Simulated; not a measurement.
In doubt: masses and optical values from hybrid runs of this build are listed as unsure (in some of the runs), which bears on the screening that GW takes from such a start.

Consider VBiO4 (Clinobisvanite).

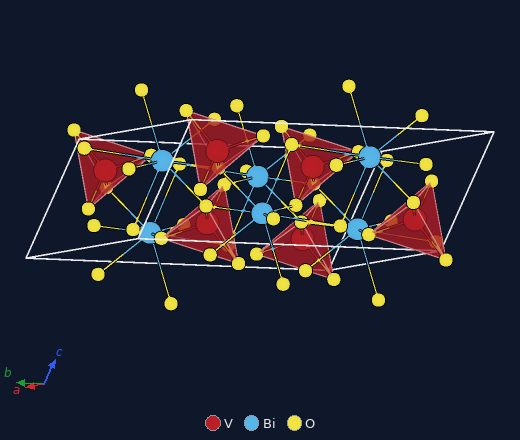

The structure (vanadium red, bismuth blue, oxygen yellow). Some periodic images of atoms are drawn too.

```
V Bi O
1.0
     3.62358   -5.84860    0.00000
     3.62358    5.84860    0.00000
    -3.55001    0.00000    3.64739
V Bi O
2 2 8
Direct
  0.87000 0.13000 0.75000
  0.13000 0.87000 0.25000
  0.36650 0.63350 0.75000
  0.63350 0.36650 0.25000
  0.93830 0.35470 0.63880
  0.64530 0.06170 0.86120
  0.06170 0.64530 0.36120
  0.35470 0.93830 0.13880
  0.81130 0.70990 0.87960
  0.29010 0.18870 0.62040
  0.18870 0.29010 0.12040
  0.70990 0.81130 0.37960
```

The cell and positions come from the Crystallography Open Database and are kept as given unless a step says otherwise. Spin-orbit coupling is left out unless a run names it. PAW set soft_2, made with PBE.

Gaps computed with an electronic-structure code without a self-energy: HSE06 3.36 eV and r2SCAN 2.48 eV.

What gap should G0W0 on HSE06 give (4×4×4 mesh, 847 empty bands, screening to 180 eV, default PAW files)?

About 3.98 eV: on its mesh the run moves the gap from 3.49 eV by +0.49 eV. Among the scalar-relativistic levels given, HSE06 is nearest (−0.62 eV). Bands and cutoff are finite, so the gap is not at the basis limit. The miss can reach some tenths of an eV and take either sign; the mesh is an error of its own. Where an edge is built on 6p states of lead, bismuth or thallium, scalar-relativistic gaps usually stand too wide, by a few tenths to over one eV. The runs have no spin polarisation. For a closed low-spin shell that is the natural state; where a d or f shell is open it is a constraint, and the gap is then not the crystal's own. With d states at the gap, one-shot GW leans hard on its start. The many-body steps are scalar-relativistic: spin-orbit coupling is not in them.

Measured cost of the runs behind these results (VBiO4, 12 atoms), all on 1 × NVIDIA H100 80GB HBM3 (shared by up to 6 runs) with 3 threads of AMD EPYC 7R13 (Zen 3), shared host:

| run | level | k-mesh | cutoff | empty bands | screening cutoff | frequencies | wall time |
| --- | --- | --- | --- | --- | --- | --- | --- |
| SCF and bands | HSE06 | 4×4×4 | 420 eV | – | – | – | 77 s |
| SCF and bands | r2SCAN | 6×6×6 | 500 eV | – | – | – | 21 s |
| G0W0 | HSE06 | 4×4×4 | 420 eV | 847 | 180 eV | contour deformation | 9.6 min |

[Paths, hosts, dates, memory and timing lines, banners, echoed tables and standing remarks are left out of the program output.]

[Logs are printed without paths, hosts, clocks, repeated set-up lines and the standing remarks that a program may print on its own settings, such as how far it seeks lower states.]

[Runs of the session that timed out or met a known fault of the program may be left out.]

[Cells called generated may have been cut or substituted from an entry of the Crystallography Open Database or the Materials Project.]

[Hosts, paths, dates, database ids (printed as entryN), source tags and the programs' standing remarks are cut or masked in the printed files.]
